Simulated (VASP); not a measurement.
# Band-edge properties of ZrSe2

Wanted: where the band edges of ZrSe2 lie, how heavy the carriers are and how strain moves the gap. The start is a cell from a database of measured crystal structures.

Method: PBE; plane waves and PAW (Zr_sv, Se), in the first sound run; inputs show where later runs differ, in VASP 6.6.1.

The experiments to compare with:

“Stress-Tuned Optical Transitions in Layered 1T-MX2 (M= Hf, Zr, Sn; X= S, Se) Crystals” (2022, arxiv:2210.12074) quotes from earlier work for ZrSe2, 1T octahedral layered (bulk crystal): band gap (fundamental indirect gap, quoted from earlier experiment) 1.2 eV [Literature value; other experiments cited in the same table give 1.10 and 1.18 eV.].

The database entry behind the starting cell differs from later determinations by our own check (c about 0.8 % long), so it need not match the best structure at ambient conditions.

## (1) Starting point

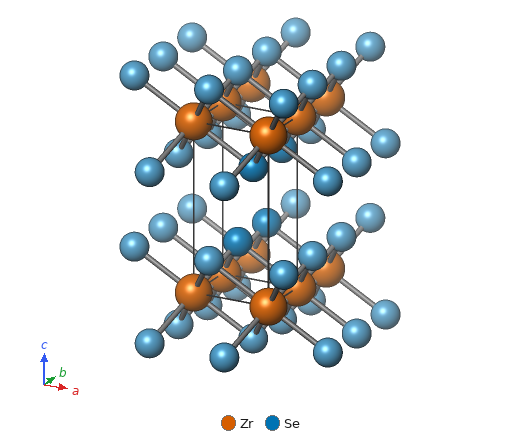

The starting structure, seen slightly off an axis (zirconium orange, selenium blue). 1×2×1 cells are drawn. Some periodic images of atoms are drawn too.

Structure file:

```cif
data_structure
_symmetry_space_group_name_H-M 'P-3m1'
_symmetry_Int_Tables_number 164
_cell_length_a 3.7980
_cell_length_b 3.7980
_cell_length_c 6.1920
_cell_angle_alpha 90.000
_cell_angle_beta 90.000
_cell_angle_gamma 120.000
_cell_volume 77.35
loop_
_atom_site_label
_atom_site_type_symbol
_atom_site_symmetry_multiplicity
_atom_site_Wyckoff_symbol
_atom_site_fract_x
_atom_site_fract_y
_atom_site_fract_z
_atom_site_occupancy
Zr1 Zr 1 a 0.00000 0.00000 0.00000 1
Se1 Se 2 d 0.33333 0.66667 0.25000 1
```

## (2) Relaxation of the atoms

The cell is kept as given; the atoms are relaxed first, so that no residual force shifts the band edges.

Input file INCAR:

```
SYSTEM = ZrSe2
PREC = Accurate
ENCUT = 400
EDIFF = 1E-06
NELM = 100
ISMEAR = 0
SIGMA = 0.02
LREAL = .FALSE.
ALGO = Normal
GGA = PE
NBANDS = 18
LASPH = .TRUE.
LORBIT = 11
LWAVE = .FALSE.
LCHARG = .FALSE.
KPAR = 4
IBRION = 2
NSW = 40
ISIF = 2
EDIFFG = -0.005
```

Input file POSCAR:

```
ZrSe2
1.0
    3.7980000000      0.0000000000      0.0000000000
   -1.8990000000      3.2891640000      0.0000000000
    0.0000000000      0.0000000000      6.1920000000
Zr Se
1 2
Direct
    0.0000000000      0.0000000000      0.0000000000
    0.3333330000      0.6666670000      0.2500000000
    0.6666670000      0.3333330000      0.7500000000
```

Input file KPOINTS:

```
Automatic mesh
0
Gamma
8 8 6
0 0 0
```

The projector-augmented-wave data sets are Zr_sv and Se (PBE family, release 64).

Launch:

```bash
mpirun -np 4 vasp_std
```

The log of the run:

```text
[banner, memory and clock lines left out]
running    4 mpi-ranks, on    1 nodes
 distrk:  each k-point on    1 cores,    4 groups
 distr:  one band on    1 cores,    1 groups

 POSCAR found type information on POSCAR ZrSe
 POSCAR found :  2 types and       3 ions
 LDA part: xc-table for (Slater+PW92), standard interpolation
 POSCAR, INCAR and KPOINTS ok, starting setup
 FFT: planning ... GRIDC
 FFT: planning ... GRID_SOFT
 FFT: planning ... GRID
 WAVECAR not read
 entering main loop
       N       E                     dE             d eps       ncg     rms          rms(c)
DAV:   1     0.143263495841E+03    0.14326E+03   -0.10170E+04  1800   0.991E+02
DAV:   2    -0.130091941095E+02   -0.15627E+03   -0.15311E+03  2354   0.252E+02
DAV:   3    -0.210036497809E+02   -0.79945E+01   -0.79638E+01  2942   0.524E+01
DAV:   4    -0.211789441971E+02   -0.17529E+00   -0.17513E+00  2546   0.675E+00
DAV:   5    -0.211832339812E+02   -0.42898E-02   -0.42888E-02  2712   0.799E-01    0.132E+01
DAV:   6    -0.196167813226E+02    0.15665E+01   -0.54761E+00  2018   0.128E+01    0.529E+00
DAV:   7    -0.195639032472E+02    0.52878E-01   -0.42088E-01  2392   0.361E+00    0.262E+00
DAV:   8    -0.195631383572E+02    0.76489E-03   -0.86016E-02  2294   0.173E+00    0.461E-01
DAV:   9    -0.195641329924E+02   -0.99464E-03   -0.96862E-03  2110   0.669E-01    0.241E-01
DAV:  10    -0.195644201824E+02   -0.28719E-03   -0.89524E-04  2590   0.224E-01    0.814E-02
DAV:  11    -0.195644112255E+02    0.89570E-05   -0.32755E-05  2306   0.349E-02    0.258E-02
DAV:  12    -0.195644232478E+02   -0.12022E-04   -0.28738E-05  2004   0.318E-02    0.912E-03
DAV:  13    -0.195644243415E+02   -0.10938E-05   -0.10406E-06  1802   0.558E-03    0.331E-03
DAV:  14    -0.195644246190E+02   -0.27750E-06   -0.86905E-07  1570   0.511E-03
   1 F= -.19564425E+02 E0= -.19564425E+02  d E =-.195644E+02
 curvature:   0.00 expect dE= 0.000E+00 dE for cont linesearch  0.000E+00
 trial: gam= 0.00000 g(F)=  0.880E-02 g(S)=  0.000E+00 ort = 0.000E+00 (trialstep = 0.100E+01)
 search vector abs. value=  0.880E-02
 bond charge predicted
       N       E                     dE             d eps       ncg     rms          rms(c)
DAV:   1    -0.195700550142E+02   -0.56307E-02   -0.37030E-01  1812   0.266E+00    0.292E-01
DAV:   2    -0.195710344638E+02   -0.97945E-03   -0.13230E-02  2110   0.540E-01    0.135E-01
DAV:   3    -0.195710177454E+02    0.16718E-04   -0.14942E-04  2658   0.724E-02    0.806E-02
DAV:   4    -0.195710114652E+02    0.62802E-05   -0.60425E-05  2066   0.425E-02    0.851E-03
DAV:   5    -0.195710099777E+02    0.14875E-05   -0.10731E-05  1968   0.188E-02    0.647E-03
DAV:   6    -0.195710096069E+02    0.37084E-06   -0.90267E-07  1160   0.519E-03
   2 F= -.19571010E+02 E0= -.19571010E+02  d E =-.658499E-02
 trial-energy change:   -0.006585  1 .order   -0.006594   -0.008796   -0.004392
 step:   1.9973(harm=  1.9973)  dis= 0.02909  next Energy=   -19.573209 (dE=-0.878E-02)
 bond charge predicted
       N       E                     dE             d eps       ncg     rms          rms(c)
DAV:   1    -0.195722683221E+02   -0.12583E-02   -0.36745E-01  1810   0.265E+00    0.288E-01
DAV:   2    -0.195732483617E+02   -0.98004E-03   -0.13212E-02  2108   0.538E-01    0.131E-01
DAV:   3    -0.195732323227E+02    0.16039E-04   -0.14745E-04  2658   0.720E-02    0.787E-02
DAV:   4    -0.195732260429E+02    0.62798E-05   -0.59886E-05  2094   0.422E-02    0.840E-03
DAV:   5    -0.195732245592E+02    0.14837E-05   -0.11586E-05  1968   0.194E-02    0.690E-03
DAV:   6    -0.195732242140E+02    0.34514E-06   -0.67933E-07  1164   0.454E-03
   3 F= -.19573224E+02 E0= -.19573224E+02  d E =-.879960E-02
 curvature:  -1.00 expect dE=-0.433E-06 dE for cont linesearch -0.433E-06
 trial: gam=-0.00697 g(F)=  0.434E-06 g(S)=  0.000E+00 ort = 0.618E-04 (trialstep = 0.120E+01)
 search vector abs. value=  0.121E-09
 reached required accuracy - stopping structural energy minimisation
```

Wall time 16 s (4 MPI ranks of Intel Xeon 6975P-C (Granite Rapids), shared host); peak memory 0.78 GiB.

The logs omit lines about the potential files and the build; timing stands in the text.

From OUTCAR (step 2):

```text
ion  position               nearest neighbor table
   1  0.000  0.000  0.000-   2 2.68   3 2.68   2 2.68   3 2.68   3 2.68   2 2.68
   2  0.333  0.667  0.250-   1 2.68   1 2.68   1 2.68
   3  0.667  0.333  0.750-   1 2.68   1 2.68   1 2.68

  LATTYP: Found a hexagonal cell.
 ALAT       =     3.7980000000
 C/A-ratio  =     1.6303317536

 Subroutine GETGRP returns: Found 12 space group operations
 (whereof 12 operations were pure point group operations)

The static configuration has the point symmetry D_3d.

 Found     50 irreducible k-points:

   k-points           NKPTS =     50   k-points in BZ     NKDIM =     50   number of bands    NBANDS=     18

   dimension x,y,z NGX =    28 NGY =   28 NGZ =   40
   dimension x,y,z NGXF=    56 NGYF=   56 NGZF=   80

   ENCUT  =  400.0 eV  29.40 Ry    5.42 a.u.   6.19  6.19 10.10*2*pi/ulx,y,z

   NELECT =      24.0000    total number of electrons

 k-points in reciprocal lattice and weights: Automatic mesh
   0.00000000  0.00000000  0.00000000       0.003
   0.12500000 -0.00000000  0.00000000       0.016
   0.25000000 -0.00000000  0.00000000       0.016
   0.37500000 -0.00000000  0.00000000       0.016
   0.50000000 -0.00000000  0.00000000       0.008
   0.12500000  0.12500000  0.00000000       0.016
   0.25000000  0.12500000  0.00000000       0.031
   0.37500000  0.12500000  0.00000000       0.031
   0.25000000  0.25000000  0.00000000       0.016
[...]
0.25000000  0.25000000  0.50000000       0.016
   0.37500000  0.25000000  0.50000000       0.016

 average (electrostatic) potential at core
       1 -80.2338       2 -53.3711       3 -53.3711

 E-fermi :   4.4238

 k-point     1 :       0.0000    0.0000    0.0000
  band No.  band energies     occupation
    ...
      8       1.6342      2.00000
      9       1.6342      2.00000
     10       4.2291      2.00000
     11       4.2291      2.00000
     12       4.2818      2.00000
     13       5.3220      0.00000
     14       5.3220      0.00000
     15       5.7541      0.00000
     16       8.4503      0.00000
     17       8.4503      0.00000
    ...

 k-point     2 :       0.1250   -0.0000    0.0000
  band No.  band energies     occupation
    ...
      8       1.4288      2.00000
      9       1.7094      2.00000
     10       3.1151      2.00000
     11       3.7446      2.00000
     12       4.2062      2.00000
     13       5.3573      0.00000
     14       5.8152      0.00000
     15       6.0151      0.00000
     16       8.0967      0.00000
     17       8.4315      0.00000
    ...

 k-point     3 :       0.2500   -0.0000    0.0000
  band No.  band energies     occupation
    ...
      8       1.1189      2.00000
      9       1.5674      2.00000
     10       1.8441      2.00000
     11       3.1802      2.00000
     12       3.5788      2.00000
     13       5.0935      0.00000
     14       6.3524      0.00000
     15       6.5029      0.00000
     16       8.4552      0.00000
     17       8.6324      0.00000
    ...

  Total        0.1608184      0.1608184      0.6737764     -0.0000000      0.0000000      0.0000000
  in kB        3.3310026      3.3310017     13.9558075     -0.0000000      0.0000000      0.0000000
  external PRESSURE =       6.8726039 kB  Pullay stress =       0.0000000 kB

  energy-cutoff  :      400.00
  volume of cell :       77.35
      direct lattice vectors                 reciprocal lattice vectors
     3.798000000  0.000000000  0.000000000     0.263296472  0.152014311  0.000000000
    -1.899000000  3.289164000  0.000000000     0.000000000  0.304028622  0.000000000
     0.000000000  0.000000000  6.192000000     0.000000000  0.000000000  0.161498708

 POSITION                                       TOTAL-FORCE (eV/Angst)
 -----------------------------------------------------------------------------------
      0.00000      0.00000      0.00000        -0.000000      0.000000     -0.000000
     -0.00000      2.19278      1.57709        -0.000000      0.000000      0.002121
      1.89900      1.09639      4.61491         0.000000      0.000000     -0.002121
 -----------------------------------------------------------------------------------
    total drift:                                0.000000      0.000000      0.000000

  FREE ENERGIE OF THE ION-ELECTRON SYSTEM (eV)
  ---------------------------------------------------
  free  energy   TOTEN  =       -19.5732242140 eV

  energy  without entropy=      -19.5732242140  energy(sigma->0) =      -19.57322421

 reached required accuracy - stopping structural energy minimisation

 total charge
# of ion       s       p       d       tot
------------------------------------------
    1        2.167   6.006   1.450   9.623
    2        1.463   2.396   0.027   3.886
    3        1.463   2.396   0.027   3.886
--------------------------------------------------
tot          5.092  10.799   1.505  17.396

[... 3 further parts left out ...]
```

CONTCAR:

```
ZrSe2
   1.00000000000000
     3.7980000000000000    0.0000000000000000    0.0000000000000000
    -1.8990000000000000    3.2891640000000000    0.0000000000000000
     0.0000000000000000    0.0000000000000000    6.1920000000000002
  Zr              Se
     1     2
Direct
     0.0000000000000000    0.0000000000000000    0.0000000000000000
     0.3333330000000032    0.6666669999999968    0.2546983658867179
     0.6666669999999968    0.3333330000000032    0.7453016341132821
```

The gap is read on the k-mesh alone, so it is an upper bound where the band edges lie off the mesh. The run keeps the 12 symmetry operations of its start, so it cannot find a distortion of lower symmetry.

The steps of the relaxation:

| step | energy less that of the first step (eV) | largest force (eV/Å) |
| --- | --- | --- |
| 1 | 0.0000 | 0.3019 |
| 2 | -0.0066 | 0.1508 |
| 3 | -0.0088 | 0.0021 |

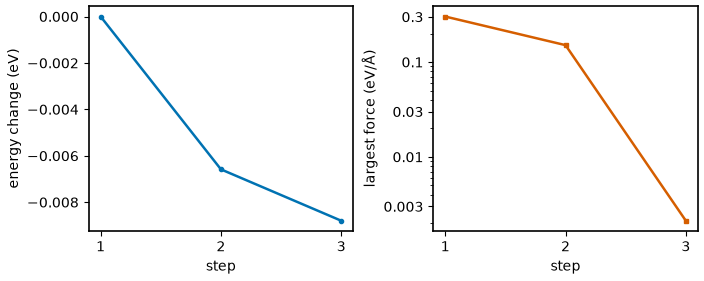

Energy and largest force along the relaxation.

The atoms that moved most (Å):

| atom | dx | dy | dz | length |
| --- | --- | --- | --- | --- |
| Se2 | 0.000 | 0.000 | 0.029 | 0.029 |
| Se3 | 0.000 | 0.000 | -0.029 | 0.029 |

The relaxed structure:

```xyz
3
Lattice="3.7980 0.0000 0.0000 -1.8990 3.2892 0.0000 0.0000 0.0000 6.1920" Properties=species:S:1:pos:R:3 pbc="T T T"
Zr    0.0000    0.0000    0.0000
Se    0.0000    2.1928    1.5771
Se    1.8990    1.0964    4.6149
```

Numbers from this step:

```yaml
scf_cycles: 26
electrons: 24
bands: 18
irreducible_k_points: 50
symmetry_operations: 12
free_energy_toten: -19.57 eV
fermi_energy: 4.424 eV
pressure: 0.6873 GPa
metallic: no
valence_top_at_k: 0, 0, 0
conduction_bottom_at_k: 0.5, 0, 0.5
least_direct_gap_at_k: 0, 0, 0
gap_on_the_k_mesh: 0.2962 eV
least_direct_gap_on_the_k_mesh: 1.040 eV
```

The relaxation ends 2.9 meV an atom lower, with a largest force of 0.0021 eV/Å.

(Continued in part 2 of 10.)

[Lines on the potential files, build, host, timing and source positions are cut from VASP's logs without a mark.]

[Logs are printed without paths, hosts, clocks, repeated set-up lines and the standing remarks that a program may print on its own settings, such as how far it seeks lower states.]

[Hosts, paths, dates, database ids (printed as entryN), source tags and the programs' standing remarks are cut or masked in the printed files.]

[In band tables of VASP the shares of atoms and orbitals are scaled to a sum of 1 inside the atoms' spheres.]
